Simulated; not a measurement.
# V_F (site 1) (0) in a 60-atom cell of K3LuF6 (P2_1/c), part 2 of 2

Aim: the structure, spin and electronic states of V_F (site 1) in K3LuF6 (P2_1/c) with charge 0. The model is a cell of 60 host atoms with 1 F taken out.

Plane-wave PAW DFT, PBEsol; relaxation and single points of a defect supercell.

So far: The starting structure; Geometry, PBEsol.

## Step 2: Geometry, PBEsol (continued)

Level of this step: plane-wave PAW DFT, PBEsol; relaxation of all atoms of a defect supercell.

The steps of the relaxation:

| step | energy less that of the first step (eV) | largest force component (eV/Å) |
| --- | --- | --- |
| 1 | 0.0000 | 1.3766 |
| 2 | -0.3303 | 0.4333 |
| 3 | -0.4195 | 0.0832 |
| 4 | -0.4275 | 0.0515 |
| 5 | -0.4286 | 0.0118 |

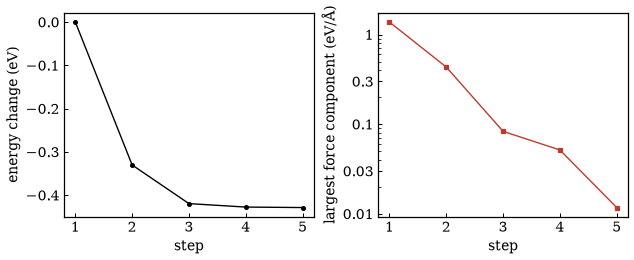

Energy and largest force along the relaxation.

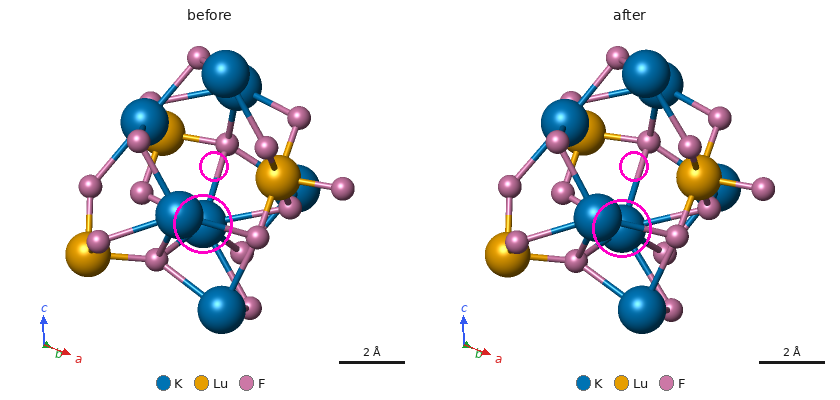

Before and after: the atoms that start within 5 Å of the centre. K14, which moves most, is ringed if it is among them. A ring with no atom in it marks the empty centre.

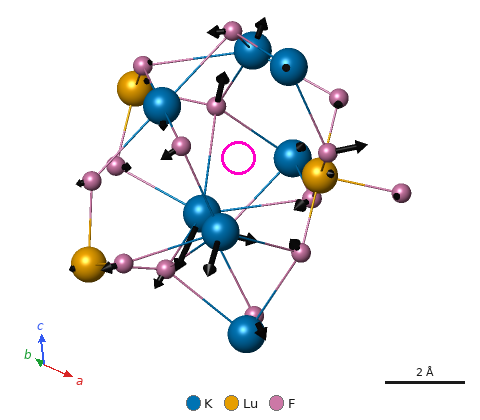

Displacements in the relaxation from the typed sites near the centre, exaggerated, the mean shift taken out; the longest in the cell stands for 0.15 Å. A ring marks the centre wherever it is empty.

The atoms that moved most (Å, from the sites as typed, ahead of the random displacement, the mean shift of all atoms taken out):

| atom | dx | dy | dz | length |
| --- | --- | --- | --- | --- |
| K14 | -0.023 | 0.033 | -0.145 | 0.151 |
| K8 | 0.073 | -0.083 | -0.102 | 0.150 |
| F52 | -0.061 | 0.063 | 0.085 | 0.122 |
| F35 | 0.025 | -0.036 | 0.088 | 0.098 |
| F30 | 0.062 | 0.050 | 0.056 | 0.097 |
| F45 | 0.081 | 0.034 | 0.017 | 0.089 |
| K18 | -0.025 | 0.029 | 0.064 | 0.075 |
| F58 | -0.039 | -0.046 | 0.040 | 0.073 |

The largest force component ends at 0.0118 eV/Å, within the tolerance of 0.02 eV/Å. The energy fell by 0.43 eV, counted from the randomly displaced start.

The atoms nearest to the centre after the run:

| atom | distance (Å) |
| --- | --- |
| Lu21 | 2.144 |
| K5 | 2.528 |
| K14 | 2.767 |
| F27 | 2.924 |
| F39 | 2.951 |
| F42 | 3.047 |
| F30 | 3.136 |
| K8 | 3.145 |
| K18 | 3.177 |

## Step 3: Single point

The relaxed structure is kept and the sampling changed to a 2×2×2 shifted mesh. This run also reports how far each state near the gap is spread, and the spin density at the nuclei.

The sampling is now a 2×2×2 shifted mesh.

Input file q0_M1.point/input.yaml:

```yaml
crystal:
  checkpoint: "../q0_M1.relax.run"
  host: checkpoint
basis:
  ecutwfc: 420
  xc_grid: 2
hamiltonian:
  xc: pbesol
kpoints:
  mp_grid: { grid: [2, 2, 2], shift: [0.5, 0.5, 0.5] }
magnetization:
  spin_polarized: true
  initial_magnetization: 1
  spin_locking: { lock_magnetization: hard }
scf:
  occupations: { method: fermi_dirac, width: 0.01 }
  max_iter: 100
output:
  forces: true
  eigenvalues: true
  charged_corrections:
    epsilon: [2.05, 2.05, 2.03]
    static_epsilon: [[8.0, 0.0, -3.17], [0.0, 7.7, 0.0], [-3.17, 0.0, 16.17]]
    defect_position: [0.665593, 0.655732, 0.450682]
  eigenstates: { localisation: true }
  populations: true
  efg: {}
  band_densities: [{ bands: [v1, v1] }, { bands: [c1, c1] }]
  write_density: true
  write_potential: true
  volumetric_format: npy
checkpoint:
  read: "../q0_M1.relax.run"
  write: "../q0_M1.point.run"
  compress: false
  write_wavefunctions: false
  write_every: 100000
```

Run with:

```
> dft run input.yaml --threads 4 --pin off --max-ram 7536MiB --backend cpu --events-out ev --progress --plain --runs-dir out
```

Numbers of over 12 decimals in the logs are rounded to 6 here.

Log:

```text
[...]
crystal.checkpoint: the structure is that of <dir>, a `relax` run, at its step 5: its result, under pbesol at a charge of 0 e; 59 atoms read, 0 with a starting moment; crystal.structure_sha256 for this input is
Lu: projections on atomic orbitals take those of the free atom [Kr 4d10] 4f14 5s2 5p6 5d1 6s2, of charge +0.00 (hamiltonian.pseudopotentials.projection_atoms); the dataset's partial waves leave at most 5.1e-5 of an orbital's norm unspanned inside its sphere
Lu: output.efg is read without spin–orbit coupling, which moves field gradients at and beside such atoms by some per cent and up to a factor of two; PAW files take it under magnetization.noncollinear and magnetization.spin_orbit
[...]
Crystal: 59 atoms, lattice volume = 1085.110 Å³
Basis set: ecut = 420 eV, 21221 PW (Γ), exchange–correlation on 192×128×150 points (8 copies of the dense FFT grid, shifted against one another)
Bands: 338, of which v1, the nominal top of the filled ones, is band 279 counted from 1 (278 counted from 0)
Symmetry: 1 space group operations
[...]
k-points: 4 of 8 (time reversal used)
[...]
Stability of the state it starts from, as read at its close in the collinear treatment: not read negative (Ritz values of 1 − χ₀K, real part plus size of imaginary part, from 1.1 to 1.2, by its mixing steps under no symmetry); [...]
Starting moments: Σ|m| = 1 μB on 59 of 59 sites; this step starts from the density that it was given
[...]
iter 1 solved again at ethr=3.46e-7 eV; its pass at ethr=3.10e-3 eV (dr2=1.93e-3 eV) is discarded
[...]
SCF iter   7: F=-143067.168129 eV  HF=-143067.168129 eV  |F-HF|=2.62e-10  |Δ(HF+E_count)|=   9.05e-9  Δρ=2.51e-7 (↑2.25e-7 ↓2.51e-7)  dr2=2.59e-9  dr2_m=2.06e-10  M=1.000 μB ∫|m|=1.013 μB  ethr=3.37e-12  ⟨swp⟩=7.9  Hψ=16586  notcnv=0
SCF 1 converged in 7 iterations: F = -143067.168129 eV  dr2 = 2.59e-9
[...]
SCF converged after 7 iterations
[...]
Magnetization: 1.0000 μB (279.0000 up, 278.0000 down)
Absolute magnetization: 1.0157 μB (∫|ρ↑−ρ↓|, with the PAW one-centre terms)
[...]
Per-site moments (μB) at R_I (Å): [(0.000210921, 1.052260), (9.604172432753477e-5, 1.047328), (0.000377407, 1.053794), [... 56 left out ...]
Free energy (F): -143067.168129 eV
[...]
Internal energy: -143067.168129 eV  (E = F + TS)
E sigma→0 (E₀):  -143067.168129 eV
Fermi energy:    7.378891 (↑ 7.720896, ↓ 5.123028) eV
[...]
--- Forces (eV/Å), atoms counted from 1 ---
  atom   1  K      0.00313317     0.00209288     0.00139111
  atom   2  K     -0.00464203    -0.00222570    -0.00232503
  [... 2 atoms left out ...]
  atom   5  K     -0.00413173    -0.00010199    -0.00305436
  [... 2 atoms left out ...]
  atom   8  K     -0.00283668     0.00016198    -0.00120311
  [... 5 atoms left out ...]
  atom  14  K     -0.00088072    -0.00144246     0.00015671
  [... 3 atoms left out ...]
  atom  18  K      0.00127458     0.00380824     0.00030652
  [... 2 atoms left out ...]
  atom  21  Lu     0.01400576     0.00833289     0.00142809
  [... 5 atoms left out ...]
  atom  27  F     -0.00630044    -0.00596096    -0.00331857
  [... 2 atoms left out ...]
  atom  30  F     -0.00718400    -0.00509455    -0.00366287
  [... 8 atoms left out ...]
  atom  39  F     -0.00492554    -0.00209615     0.00127758
  [... 2 atoms left out ...]
  atom  42  F     -0.00440031    -0.00619297    -0.00568990
  [... 4 atoms left out ...]
  atom  47  F     -0.00039756    -0.00235311     0.00129031
  [... 12 atoms left out ...]
  max |Σ_I F_I| component: 6.53e-6 eV/Å
--- PAW observables at the nuclei: V_zz in 10²¹ V/m², potentials from the cell's mean, atoms counted from 1 ---
  [... 8 lines on atoms farther from the defect left out ...]
  atom   5  K  V_zz =    -0.871263   η = 0.6391   by run symmetry: allowed
            electrostatic potential = -2064.890572 V   contact ρ = 34665.851163 e/Å³   contact ρ_s (e/Å³): all electrons +1.056169, valence +1.051557
  [... 4 lines on atoms farther from the defect left out ...]
  atom   8  K  V_zz =    -1.485446   η = 0.5548   by run symmetry: allowed
[...]
atom  14  K  V_zz =    +1.622676   η = 0.6749   by run symmetry: allowed
[...]
atom  18  K  V_zz =    -1.455630   η = 0.7006   by run symmetry: allowed
[...]
atom  21  Lu V_zz =   +20.367012   η = 0.1299   by run symmetry: allowed
[...]
atom  27  F  V_zz =    -1.438378   η = 0.9009   by run symmetry: allowed
[...]
atom  30  F  V_zz =    +1.473315   η = 0.7583   by run symmetry: allowed
[...]
atom  39  F  V_zz =    -1.341449   η = 0.8949   by run symmetry: allowed
[...]
atom  42  F  V_zz =    +1.364185   η = 0.7910   by run symmetry: allowed
[...]
atom  47  F  V_zz =    +1.462095   η = 0.3489   by run symmetry: allowed
[...]
--- Band table (eV; the first three rows and the last of 8) ---
[...]
[... further k-points left out ...]
--- Löwdin populations: 59 sites ---
  site symbol       q [e]    m [muB]
     0      K      8.1403     0.0021
     1      K      8.1397     0.0009
  [... 2 atoms left out ...]
     4      K      8.2380     0.1186
  [... 2 atoms left out ...]
     7      K      8.1914     0.0706
  [... 5 atoms left out ...]
    13      K      8.2172     0.1022
  [... 3 atoms left out ...]
    17      K      8.1865     0.0650
  [... 2 atoms left out ...]
    20     Lu     23.9655     0.3762
  [... 5 atoms left out ...]
    26      F      7.5769     0.0024
  [... 2 atoms left out ...]
    29      F      7.5773     0.0020
  [... 8 atoms left out ...]
    38      F      7.5762     0.0022
  [... 2 atoms left out ...]
    41      F      7.5785     0.0021
  [... 4 atoms left out ...]
    46      F      7.5816     0.0042
  [... 12 atoms left out ...]
  spilling = 0.003292 (of n_electrons = 557.000000)
--- Band densities, each state counted as filled ---
  window                                       electrons  max residual (eV)  cut levels
  bands: [v1, v1]                    1.000000 + 1.000000             3.1e-4           0
  bands: [c1, c1]                    1.000000 + 1.000000             3.5e-4           0
```

Wall time 2.1 min (4 threads of Intel Xeon 6975P-C (Granite Rapids), shared host); peak memory 5.9 GiB.

In the SCF lines HF is the Harris–Foulkes energy and dr2 the Hartree energy of the density residual, in eV; the loop may stop once dr2 is under the threshold and the program's other checks hold. Hψ counts applications of the Hamiltonian.

Under PBEsol at a 2×2×2 shifted mesh the largest force component on this structure is 0.01 eV/Å.

From eigenstates.tsv, first k-point; energies on the run's zero. The participation number counts the atoms that a state is spread over, of 59; bands count from 0.

| spin | band | energy (eV) | occupation | participation | largest share on | share |
| --- | --- | --- | --- | --- | --- | --- |
| down | 272 | 2.351 | 1.00 | 4.7 | Lu20 | 0.41 |
| down | 273 | 2.358 | 1.00 | 5.5 | Lu20 | 0.36 |
| down | 274 | 2.363 | 1.00 | 5.0 | Lu23 | 0.34 |
| down | 275 | 2.369 | 1.00 | 5.6 | Lu19 | 0.31 |
| down | 276 | 2.378 | 1.00 | 3.3 | Lu22 | 0.53 |
| down | 277 | 2.386 | 1.00 | 2.3 | Lu20 | 0.66 |
| down | 278 | 7.951 | 0.00 | 13.6 | Lu21 | 0.19 |
| down | 279 | 8.683 | 0.00 | 44.0 | F28 | 0.03 |
| down | 280 | 9.175 | 0.00 | 32.7 | Lu21 | 0.09 |
| down | 281 | 9.741 | 0.00 | 27.7 | Lu21 | 0.11 |
| down | 282 | 9.917 | 0.00 | 21.0 | Lu21 | 0.17 |
| up | 273 | 2.358 | 1.00 | 5.2 | Lu20 | 0.38 |
| up | 274 | 2.362 | 1.00 | 4.9 | Lu23 | 0.35 |
| up | 275 | 2.369 | 1.00 | 5.5 | Lu19 | 0.31 |
| up | 276 | 2.378 | 1.00 | 3.3 | Lu22 | 0.53 |
| up | 277 | 2.385 | 1.00 | 2.3 | Lu20 | 0.65 |
| up | 278 | 6.896 | 1.00 | 7.4 | Lu21 | 0.29 |
| up | 279 | 8.646 | 0.00 | 46.0 | F34 | 0.03 |
| up | 280 | 8.935 | 0.00 | 36.3 | Lu21 | 0.07 |
| up | 281 | 9.425 | 0.00 | 12.9 | Lu21 | 0.22 |
| up | 282 | 9.544 | 0.00 | 9.1 | Lu21 | 0.28 |
| up | 283 | 9.965 | 0.00 | 44.8 | Lu21 | 0.05 |

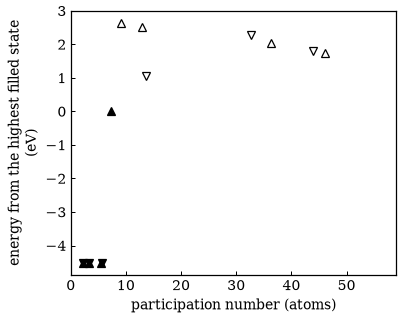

States next to the filling edge at the first k-point: energy against spread. Filled marks are occupied, open marks empty; triangles up and down are the spins.

Under PBEsol at the first k-point of a 2×2×2 shifted mesh, the highest filled state is spin up, spread over 7 of 59 atoms, and the lowest empty one, 1.05 eV above it, is spin down, spread over 14 of 59 atoms.

Valence electrons by atom (Löwdin), nearest atoms first, with the excess over far atoms of the same element, which can also hold differences between inequivalent host sites (the log counts sites from 0):

| atom | distance from the centre (Å) | electrons | excess |
| --- | --- | --- | --- |
| Lu21 | 2.14 | 23.966 | 0.154 |
| K5 | 2.53 | 8.238 | 0.104 |
| K14 | 2.77 | 8.217 | 0.083 |
| F27 | 2.92 | 7.577 | -0.007 |
| F39 | 2.95 | 7.576 | -0.008 |
| F42 | 3.05 | 7.578 | -0.005 |
| F30 | 3.14 | 7.577 | -0.007 |
| K8 | 3.15 | 8.191 | 0.058 |

The atoms' spheres hold 0.12 of the 1 μB, none over 0.04 μB.

Isotropic hyperfine couplings from the contact spin densities (Fermi contact term with core polarisation, no dipolar part), the largest:

| atom | isotope | distance from the centre (Å) | contact spin density (e/Å³) | A (MHz) |
| --- | --- | --- | --- | --- |
| Lu21 | 175Lu | 2.14 | 15.8 | 1194.5 |
| F53 | 19F | 4.25 | 0.328 | 204.3 |
| F27 | 19F | 2.92 | 0.232 | 144.9 |
| F39 | 19F | 2.95 | 0.224 | 139.5 |
| F30 | 19F | 3.14 | 0.217 | 135.3 |
| F42 | 19F | 3.05 | 0.202 | 126.2 |
| F47 | 19F | 3.42 | 0.118 | 73.6 |
| F32 | 19F | 3.43 | 0.107 | 66.9 |
| F26 | 19F | 3.71 | 0.0800 | 49.9 |
| F52 | 19F | 3.84 | 0.0680 | 42.4 |

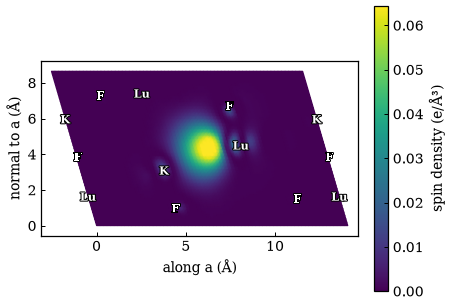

Spin density in the ab plane at fractional z = 0.451, through the centre, with atoms of K and Lu and F within 0.45 Å of it.

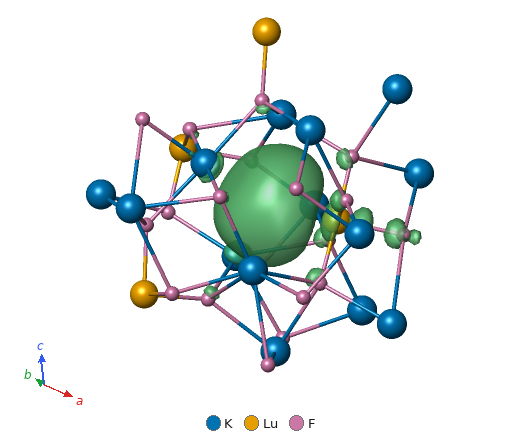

Surface of spin density = 0.0089 e/Å³, which holds about 70 % of the integral of its size. Atoms within 5.5 Å of the centre are drawn.

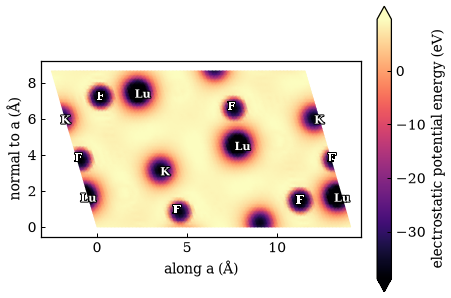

Electrostatic potential energy in the ab plane at fractional z = 0.451, through the centre, with atoms of K and Lu and F within 0.45 Å of it. With pseudopotentials it is smooth inside the atoms' cores, unlike the true potential.

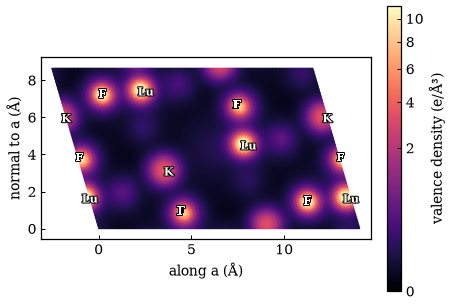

Valence density in the ab plane at fractional z = 0.451, through the centre, with atoms of K and Lu and F within 0.45 Å of it. It is the smooth field of the valence electrons, not physical close to the nuclei. The colour scale is stretched toward low values.

## Step 4: Summary of results

```json
{"charge": "0", "total moment": "1.00 μB, locked in the input", "energy gained in the first finished relaxation of this state as set up": "0.43 eV, from the randomly displaced start", "largest displacement from the ideal sites": "0.15 Å", "atoms nearest to the centre": "Lu 2.14, K 2.53, K 2.77, F 2.92, F 2.95, F 3.05 Å", "highest filled state at the first k-point": "spin up, spread over 7 of 59 atoms", "lowest empty state at the first k-point": "1.05 eV above it, spin down, spread over 14 of 59 atoms", "largest contact hyperfine coupling": "1194 MHz (175Lu, Lu21)"}
```

In words: At charge 0 the cell relaxes by 0.43 eV from its start (a figure that depends in part on that start) in its first finished relaxation; after the last one (PBEsol) atoms stand up to 0.15 Å from the ideal sites; at the first k-point the highest filled state is spread over 7 of 59 atoms and the lowest empty one lies 1.05 eV above it. The energy fell by 0.429 eV from the randomly displaced start; against the sites as typed, K14 ends farthest off, by 0.15 Å, once the mean shift is taken out. What this leaves open: PBEsol makes the gap too small and tends to spread out bound carriers; spin–orbit coupling, which can matter with heavy atoms, is left out.

[Logs are printed without paths, hosts, clocks, repeated set-up lines and the standing remarks that a program may print on its own settings, such as how far it seeks lower states.]

[Hosts, paths, dates, database ids (printed as entryN), source tags and the programs' standing remarks are cut or masked in the printed files.]

[A defect's name tells the site on which it was built; relaxed atoms can leave that site.]

[For some hosts the program warned that the k-mesh of the response run may be too coarse for force constants and the static dielectric constant; such warnings are not shown here.]
